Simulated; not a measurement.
Molecular dynamics of GaBHSCl

GaBHSCl, computed with RKS PBE-d3bjatm/def2-SVP.

The geometry comes from this level: PBE0-D4/def2-TZVP. Figures and captions count atoms from 1; the log counts them from 0 in places.

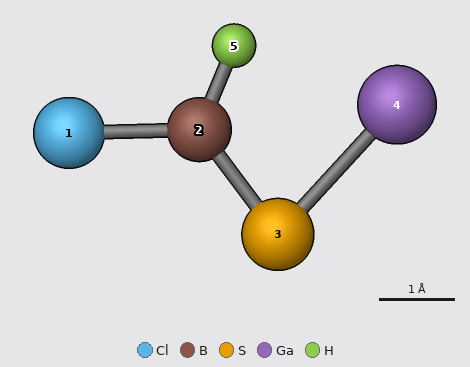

Fig. 1: The structure as given in the input (ball-and-stick view, seen on its broad side; atoms are numbered from 1 in the order of the input). Sticks mark near contacts.

## Summary

| quantity | value |
| --- | --- |
| outcome | finished |
| mean temperature over the second half | 464 K |
| trajectory | 20 steps, 10 fs |
| ensemble | nvt_langevin |
| temperature in the input | 700 K |
| time step | 0.5 fs |
| potential energy (last step) | −76397.9996 eV |
| mean-field energy (last step) | −76397.8343 eV |
| dispersion energy (last step) | −0.1653 eV |
| SCF solution under orbital rotations (last step) | stable |
| largest force (length of the vector) (last step) | 2.533 eV/Å |
| dipole moment (last step) | 2.43 D |
| hardware | 2 threads of Arm Neoverse V2, 23 GiB of memory available, shared host |
| wall time | 27 s (CPU time 51 s) |
| peak memory | 0.36 GiB |

## Remarks

So short a trajectory is not equilibrated. The logged temperature at the start can lie below the typed one, since it is counted over all degrees of freedom. The temperature stays far from the 700 K of the thermostat over the second half: the run isn't equilibrated.

## Input
```yaml
crystal:
  periodic: [false, false, false]
  atoms:
    - {symbol: Cl, position_ang: [0.241988, -1.121843, 1.919057]}
    - {symbol: B, position_ang: [0.058222, -0.248530, 0.413980]}
    - {symbol: S, position_ang: [0.335991, -0.912244, -1.189405]}
    - {symbol: Ga, position_ang: [-0.293029, 1.298443, -1.740076]}
    - {symbol: H, position_ang: [-0.293172, 0.910471, 0.555043]}
basis:
  gaussian: {orbitals: def2-SVP}
hamiltonian: {xc: {name: PBE}, dispersion: d3bjatm}
md: {timestep: 0.5 fs, n_steps: 20, ensemble: nvt_langevin, temperature: 700, initial_velocities: maxwell_boltzmann, friction: 0.01, seed: 43}
```

Launched with:
```bash
dft run in.yaml --threads 2 --pin off --events-out ev --progress --plain --max-ram 4352MiB
```

## The program's output
```
Functional definition: PBE
  name "PBE"
  cite "Perdew, Burke & Ernzerhof, Phys. Rev. Lett. 77, 3865 (1996) doi:10.1103/PhysRevLett.77.3865"
  parent pbe
  parameter kappa = 0.804
  parameter beta = 0.06672455060314922
  exchange = pbe_x(kappa = kappa, mu = beta*pi^2/3)
  correlation = pbe_c(beta = beta)
967 factors; their error is unknown
mean field evaluation 1: about -76395.2117 eV, gradient 3.4e1 eV
mean field evaluation 2: about -76386.8220 eV, gradient 6.3e1 eV
mean field evaluation 4: about -76398.0069 eV, gradient 5.3e0 eV
mean field evaluation 8: about -76398.0466 eV, gradient 9.0e-2 eV
mean field -76398.04658149 eV, -2807.5764274137 hartree, gradient 4.7e-5 eV, S^2 0.000000; 0 other end points of the search recorded, 0 dependent functions left out
the calculation of the forces begins
reference -76398.04661228 eV, -2807.5764285452 hartree; 35, 35 occupied and 52, 52 virtual orbitals, 967 factors
md step     0: t =     0.00 fs  T =   560.0 K  F+E_penalty+E_count = -76398.20958198 eV  E_kin = 0.361928 eV  (25 SCF iters)
these checks for a lower state are left out or cut short: starts, cluster_reference, orbital_swaps, neighbouring_geometries, increment
967 factors; their error is unknown
mean field evaluation 16: about -76398.0786 eV, gradient 8.9e-1 eV
mean field -76398.02606503 eV, -2807.5756734479 hartree, gradient 4.6e-5 eV, S^2 0.000000; 0 other end points of the search recorded, 0 dependent functions left out
[... from here on the field's lines of each further geometry are left out, up to the last ...]
md step     1: t =     0.50 fs  T =   525.3 K  F+E_penalty+E_count = -76398.18918034 eV  E_kin = 0.339486 eV  (26 SCF iters, 3 dispersion substeps)
md step     2: t =     1.00 fs  T =   505.3 K  F+E_penalty+E_count = -76398.15522040 eV  E_kin = 0.326607 eV  (26 SCF iters, 3 dispersion substeps)
md step     3: t =     1.50 fs  T =   420.8 K  F+E_penalty+E_count = -76398.11354136 eV  E_kin = 0.271990 eV  (26 SCF iters, 3 dispersion substeps)
md step     4: t =     2.00 fs  T =   407.1 K  F+E_penalty+E_count = -76398.07353970 eV  E_kin = 0.263090 eV  (26 SCF iters, 3 dispersion substeps)
md step     5: t =     2.50 fs  T =   373.4 K  F+E_penalty+E_count = -76398.04770668 eV  E_kin = 0.241326 eV  (26 SCF iters, 3 dispersion substeps)
md step     6: t =     3.00 fs  T =   398.6 K  F+E_penalty+E_count = -76398.03973708 eV  E_kin = 0.257608 eV  (26 SCF iters, 3 dispersion substeps)
md step     7: t =     3.50 fs  T =   380.7 K  F+E_penalty+E_count = -76398.05224545 eV  E_kin = 0.246023 eV  (26 SCF iters, 3 dispersion substeps)
md step     8: t =     4.00 fs  T =   402.1 K  F+E_penalty+E_count = -76398.08136193 eV  E_kin = 0.259880 eV  (26 SCF iters, 3 dispersion substeps)
md step     9: t =     4.50 fs  T =   493.6 K  F+E_penalty+E_count = -76398.11387671 eV  E_kin = 0.319041 eV  (26 SCF iters, 3 dispersion substeps)
md step    10: t =     5.00 fs  T =   502.8 K  F+E_penalty+E_count = -76398.13806248 eV  E_kin = 0.324948 eV  (26 SCF iters, 3 dispersion substeps)
md step    11: t =     5.50 fs  T =   544.1 K  F+E_penalty+E_count = -76398.14835622 eV  E_kin = 0.351652 eV  (26 SCF iters, 3 dispersion substeps)
md step    12: t =     6.00 fs  T =   506.4 K  F+E_penalty+E_count = -76398.14524208 eV  E_kin = 0.327308 eV  (26 SCF iters, 3 dispersion substeps)
md step    13: t =     6.50 fs  T =   511.4 K  F+E_penalty+E_count = -76398.13227690 eV  E_kin = 0.330496 eV  (29 SCF iters, 3 dispersion substeps)
md step    14: t =     7.00 fs  T =   522.6 K  F+E_penalty+E_count = -76398.11091175 eV  E_kin = 0.337725 eV  (29 SCF iters, 3 dispersion substeps)
md step    15: t =     7.50 fs  T =   500.3 K  F+E_penalty+E_count = -76398.08571368 eV  E_kin = 0.323358 eV  (29 SCF iters, 3 dispersion substeps)
md step    16: t =     8.00 fs  T =   429.8 K  F+E_penalty+E_count = -76398.06031882 eV  E_kin = 0.277756 eV  (29 SCF iters, 3 dispersion substeps)
md step    17: t =     8.50 fs  T =   413.8 K  F+E_penalty+E_count = -76398.03611928 eV  E_kin = 0.267456 eV  (29 SCF iters, 3 dispersion substeps)
md step    18: t =     9.00 fs  T =   374.2 K  F+E_penalty+E_count = -76398.01759379 eV  E_kin = 0.241851 eV  (27 SCF iters, 3 dispersion substeps)
md step    19: t =     9.50 fs  T =   416.7 K  F+E_penalty+E_count = -76398.00584369 eV  E_kin = 0.269307 eV  (29 SCF iters, 3 dispersion substeps)
the calculation of the forces begins
reference -76397.83434435 eV, -2807.5686278429 hartree; 35, 35 occupied and 52, 52 virtual orbitals, 967 factors
967 factors; their error is unknown
mean field evaluation 160: about -76397.8900 eV, gradient 3.0e-2 eV
mean field -76397.83431338 eV, -2807.5686267046 hartree, gradient 1.9e-5 eV, S^2 0.000000; 1 other end points of the search recorded, 0 dependent functions left out
the calculation of the forces begins
reference -76397.83434435 eV, -2807.5686278429 hartree; 35, 35 occupied and 52, 52 virtual orbitals, 967 factors
md step    20: t =    10.00 fs  T =   377.6 K  F+E_penalty+E_count = -76397.99958653 eV  E_kin = 0.244072 eV  (27 SCF iters, 3 dispersion substeps)
```

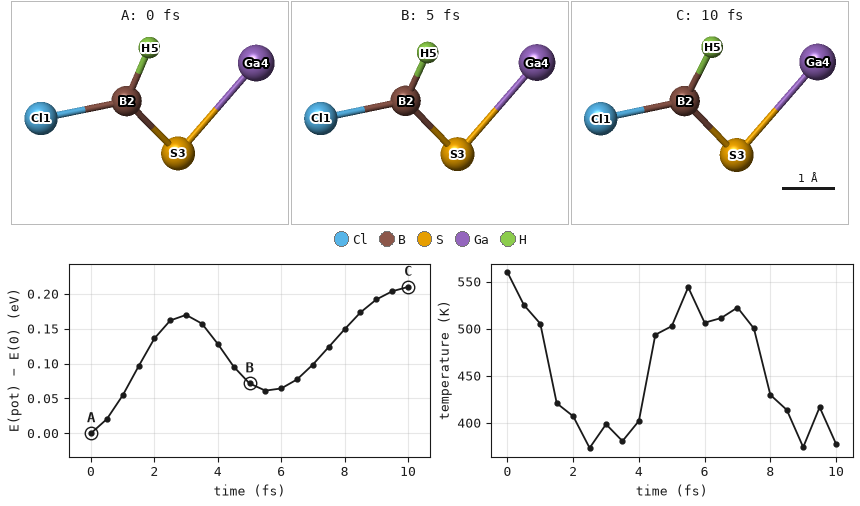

Fig. 2: Frames of the molecular dynamics (ball-and-stick, seen at a tilt) above the curves, on which the letters mark them. The trajectory kept here has 21 frames over 10 fs. The temperature starts at 560 K, ranges from 373 to 560 K and averages 464 K over the second half. The potential energy ends 0.210 eV above its first value. After an unweighted best fit of the last frame on the first, the root-mean-square displacement is 0.08 Å.

```
Total energy: -76397.99961750 eV, -2807.5747015191 hartree
Atom 0 at     0.272136    -1.162401     1.921952 Å, force    -0.202237    -0.259167     0.245270 eV/Å
Atom 1 at    -0.002728    -0.340967     0.397457 Å, force     0.481376     2.294533     0.957739 eV/Å
Atom 2 at     0.361534    -0.945779    -1.182563 Å, force    -0.171862    -0.315827    -0.914885 eV/Å
Atom 3 at    -0.308686     1.333423    -1.727974 Å, force     0.079417    -0.142989     0.291142 eV/Å
Atom 4 at    -0.189671     1.002669     0.617435 Å, force    -0.186695    -1.576549    -0.579267 eV/Å
Dipole moment:    -0.113238     0.380359    -0.313512 e Å
```

## Trajectory as extended XYZ (Å, eV, eV/Å), 21 frames, from step=0 to step=20
```
5
Properties=species:S:1:pos:R:3:forces:R:3 step=0 time_fs=0.0 energy=-76398.20958 temperature=560.0
Cl    0.2420   -1.1218    1.9191    0.0393  -0.1826   0.2966
B     0.0582   -0.2485    0.4140    0.0168  -0.0652   0.0514
S     0.3360   -0.9122   -1.1894    0.1543  -0.4604  -0.3496
Ga   -0.2930    1.2984   -1.7401   -0.0761   0.2585  -0.0128
H    -0.2932    0.9105    0.5550   -0.1343   0.4497   0.0145
5
Properties=species:S:1:pos:R:3:forces:R:3 step=1 time_fs=0.5 energy=-76398.18918 temperature=525.3
Cl    0.2436   -1.1233    1.9194    0.0290  -0.2047   0.2815
B     0.0544   -0.2514    0.4124    0.2265  -0.5760   0.0555
S     0.3369   -0.9130   -1.1895    0.1348  -0.4633  -0.4061
Ga   -0.2938    1.3002   -1.7398   -0.0630   0.2251  -0.0130
H    -0.2756    0.8854    0.5570   -0.3273   1.0189   0.0822
5
Properties=species:S:1:pos:R:3:forces:R:3 step=2 time_fs=1.0 energy=-76398.15522 temperature=505.3
Cl    0.2451   -1.1250    1.9201    0.0187  -0.2278   0.2699
B     0.0509   -0.2543    0.4115    0.4311  -1.1142   0.0367
S     0.3380   -0.9139   -1.1894    0.1122  -0.4569  -0.4495
Ga   -0.2948    1.3020   -1.7396   -0.0497   0.1908  -0.0110
H    -0.2591    0.8623    0.5600   -0.5123   1.6081   0.1538
5
Properties=species:S:1:pos:R:3:forces:R:3 step=3 time_fs=1.5 energy=-76398.11354 temperature=420.8
Cl    0.2464   -1.1268    1.9207    0.0086  -0.2545   0.2630
B     0.0472   -0.2577    0.4106    0.6128  -1.6135   0.0176
S     0.3392   -0.9150   -1.1892    0.0893  -0.4501  -0.4928
Ga   -0.2956    1.3037   -1.7392   -0.0375   0.1592  -0.0065
H    -0.2440    0.8423    0.5646   -0.6732   2.1589   0.2187
5
Properties=species:S:1:pos:R:3:forces:R:3 step=4 time_fs=2.0 energy=-76398.07354 temperature=407.1
Cl    0.2479   -1.1284    1.9209   -0.0014  -0.2873   0.2671
B     0.0436   -0.2615    0.4097    0.7539  -1.9983  -0.0007
S     0.3402   -0.9161   -1.1889    0.0655  -0.4436  -0.5358
Ga   -0.2966    1.3053   -1.7389   -0.0261   0.1303   0.0010
H    -0.2295    0.8270    0.5705   -0.7920   2.5990   0.2683
5
Properties=species:S:1:pos:R:3:forces:R:3 step=5 time_fs=2.5 energy=-76398.04771 temperature=373.4
Cl    0.2494   -1.1301    1.9209   -0.0131  -0.3196   0.2756
B     0.0403   -0.2657    0.4089    0.8366  -2.1802   0.0018
S     0.3413   -0.9173   -1.1886    0.0399  -0.4375  -0.5781
Ga   -0.2975    1.3070   -1.7387   -0.0149   0.1033   0.0122
H    -0.2154    0.8184    0.5771   -0.8485   2.8339   0.2885
5
Properties=species:S:1:pos:R:3:forces:R:3 step=6 time_fs=3.0 energy=-76398.03974 temperature=398.6
Cl    0.2511   -1.1320    1.9209   -0.0275  -0.3479   0.2815
B     0.0368   -0.2703    0.4078    0.8681  -2.1538   0.0324
S     0.3423   -0.9187   -1.1885    0.0123  -0.4317  -0.6142
Ga   -0.2985    1.3087   -1.7385   -0.0044   0.0800   0.0258
H    -0.2014    0.8161    0.5843   -0.8485   2.8535   0.2745
5
Properties=species:S:1:pos:R:3:forces:R:3 step=7 time_fs=3.5 energy=-76398.05224 temperature=380.7
Cl    0.2526   -1.1338    1.9210   -0.0430  -0.3737   0.2893
B     0.0334   -0.2752    0.4069    0.8499  -1.8890   0.0961
S     0.3434   -0.9201   -1.1885   -0.0157  -0.4265  -0.6448
Ga   -0.2994    1.3103   -1.7383    0.0051   0.0604   0.0423
H    -0.1886    0.8208    0.5923   -0.7965   2.6288   0.2171
5
Properties=species:S:1:pos:R:3:forces:R:3 step=8 time_fs=4.0 energy=-76398.08136 temperature=402.1
Cl    0.2542   -1.1355    1.9208   -0.0566  -0.3953   0.3038
B     0.0304   -0.2802    0.4063    0.7912  -1.4091   0.1851
S     0.3446   -0.9215   -1.1883   -0.0401  -0.4194  -0.6696
Ga   -0.3002    1.3121   -1.7380    0.0134   0.0432   0.0618
H    -0.1795    0.8324    0.6002   -0.7080   2.1807   0.1190
5
Properties=species:S:1:pos:R:3:forces:R:3 step=9 time_fs=4.5 energy=-76398.11388 temperature=493.6
Cl    0.2558   -1.1372    1.9205   -0.0688  -0.4119   0.3218
B     0.0276   -0.2853    0.4059    0.7185  -0.8221   0.2804
S     0.3457   -0.9233   -1.1882   -0.0636  -0.4052  -0.6841
Ga   -0.3009    1.3140   -1.7377    0.0214   0.0251   0.0841
H    -0.1734    0.8490    0.6078   -0.6075   1.6141  -0.0022
5
Properties=species:S:1:pos:R:3:forces:R:3 step=10 time_fs=5.0 energy=-76398.13806 temperature=502.8
Cl    0.2575   -1.1390    1.9202   -0.0801  -0.4262   0.3416
B     0.0248   -0.2908    0.4057    0.6506  -0.2211   0.3752
S     0.3469   -0.9253   -1.1880   -0.0860  -0.3883  -0.6945
Ga   -0.3016    1.3160   -1.7374    0.0290   0.0072   0.1084
H    -0.1692    0.8681    0.6156   -0.5136   1.0284  -0.1307
5
Properties=species:S:1:pos:R:3:forces:R:3 step=11 time_fs=5.5 energy=-76398.14836 temperature=544.1
Cl    0.2593   -1.1407    1.9200   -0.0919  -0.4368   0.3601
B     0.0215   -0.2965    0.4053    0.5976   0.3370   0.4745
S     0.3484   -0.9272   -1.1873   -0.1048  -0.3774  -0.7154
Ga   -0.3022    1.3178   -1.7370    0.0358  -0.0084   0.1333
H    -0.1665    0.8880    0.6229   -0.4367   0.4856  -0.2525
5
Properties=species:S:1:pos:R:3:forces:R:3 step=12 time_fs=6.0 energy=-76398.14524 temperature=506.4
Cl    0.2610   -1.1424    1.9198   -0.1061  -0.4372   0.3697
B     0.0179   -0.3020    0.4047    0.5642   0.8180   0.5739
S     0.3501   -0.9291   -1.1862   -0.1218  -0.3699  -0.7428
Ga   -0.3028    1.3197   -1.7364    0.0423  -0.0224   0.1571
H    -0.1640    0.9082    0.6288   -0.3786   0.0115  -0.3579
5
Properties=species:S:1:pos:R:3:forces:R:3 step=13 time_fs=6.5 energy=-76398.13228 temperature=511.4
Cl    0.2627   -1.1445    1.9200   -0.1209  -0.4249   0.3660
B     0.0147   -0.3071    0.4041    0.5394   1.2246   0.6656
S     0.3517   -0.9309   -1.1853   -0.1358  -0.3622  -0.7658
Ga   -0.3034    1.3215   -1.7357    0.0478  -0.0345   0.1797
H    -0.1632    0.9288    0.6330   -0.3305  -0.4030  -0.4456
5
Properties=species:S:1:pos:R:3:forces:R:3 step=14 time_fs=7.0 energy=-76398.11091 temperature=522.6
Cl    0.2641   -1.1469    1.9203   -0.1364  -0.4026   0.3508
B     0.0117   -0.3124    0.4032    0.5208   1.5618   0.7576
S     0.3532   -0.9328   -1.1843   -0.1455  -0.3589  -0.7958
Ga   -0.3042    1.3233   -1.7350    0.0529  -0.0462   0.2020
H    -0.1636    0.9485    0.6352   -0.2918  -0.7541  -0.5145
5
Properties=species:S:1:pos:R:3:forces:R:3 step=15 time_fs=7.5 energy=-76398.08571 temperature=500.3
Cl    0.2655   -1.1495    1.9207   -0.1516  -0.3761   0.3320
B     0.0090   -0.3176    0.4021    0.5115   1.8154   0.8295
S     0.3548   -0.9350   -1.1836   -0.1539  -0.3542  -0.8242
Ga   -0.3051    1.3251   -1.7341    0.0584  -0.0601   0.2227
H    -0.1645    0.9657    0.6352   -0.2643  -1.0251  -0.5600
5
Properties=species:S:1:pos:R:3:forces:R:3 step=16 time_fs=8.0 energy=-76398.06032 temperature=429.8
Cl    0.2669   -1.1521    1.9207   -0.1643  -0.3503   0.3150
B     0.0067   -0.3225    0.4010    0.5018   2.0029   0.8821
S     0.3564   -0.9369   -1.1831   -0.1598  -0.3477  -0.8480
Ga   -0.3059    1.3270   -1.7329    0.0630  -0.0735   0.2408
H    -0.1677    0.9801    0.6340   -0.2407  -1.2313  -0.5899
5
Properties=species:S:1:pos:R:3:forces:R:3 step=17 time_fs=8.5 energy=-76398.03612 temperature=413.8
Cl    0.2682   -1.1546    1.9207   -0.1753  -0.3273   0.3012
B     0.0040   -0.3273    0.4000    0.4936   2.1421   0.9203
S     0.3578   -0.9388   -1.1827   -0.1638  -0.3419  -0.8708
Ga   -0.3067    1.3287   -1.7318    0.0668  -0.0870   0.2569
H    -0.1724    0.9916    0.6320   -0.2213  -1.3859  -0.6076
5
Properties=species:S:1:pos:R:3:forces:R:3 step=18 time_fs=9.0 energy=-76398.01759 temperature=374.2
Cl    0.2694   -1.1571    1.9209   -0.1858  -0.3053   0.2882
B     0.0012   -0.3320    0.3993    0.4932   2.2282   0.9303
S     0.3592   -0.9409   -1.1825   -0.1694  -0.3327  -0.8825
Ga   -0.3075    1.3303   -1.7307    0.0711  -0.1033   0.2704
H    -0.1774    0.9992    0.6279   -0.2090  -1.4869  -0.6063
5
Properties=species:S:1:pos:R:3:forces:R:3 step=19 time_fs=9.5 energy=-76398.00584 temperature=416.7
Cl    0.2707   -1.1596    1.9214   -0.1946  -0.2845   0.2730
B    -0.0011   -0.3366    0.3987    0.4915   2.2754   0.9343
S     0.3606   -0.9433   -1.1824   -0.1730  -0.3233  -0.8953
Ga   -0.3082    1.3319   -1.7293    0.0756  -0.1229   0.2818
H    -0.1827    1.0024    0.6227   -0.1995  -1.5448  -0.5939
5
Properties=species:S:1:pos:R:3:forces:R:3 step=20 time_fs=10.0 energy=-76397.99959 temperature=377.6
Cl    0.2721   -1.1624    1.9220   -0.2022  -0.2592   0.2453
B    -0.0027   -0.3410    0.3975    0.4814   2.2945   0.9577
S     0.3615   -0.9458   -1.1826   -0.1719  -0.3158  -0.9149
Ga   -0.3087    1.3334   -1.7280    0.0794  -0.1430   0.2911
H    -0.1897    1.0027    0.6174   -0.1867  -1.5765  -0.5793
```

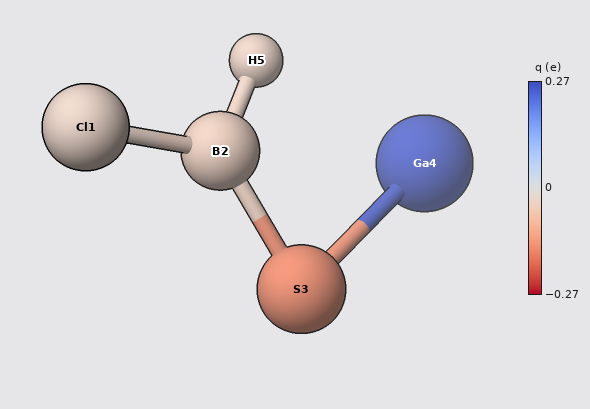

Fig. 3: Mulliken charges, as the colour of each atom (ball-and-stick view, seen at a tilt; atoms are numbered from 1 in the order of the input). By element: Cl −0.03, B −0.04, S −0.15, Ga +0.26 and H −0.04 e.
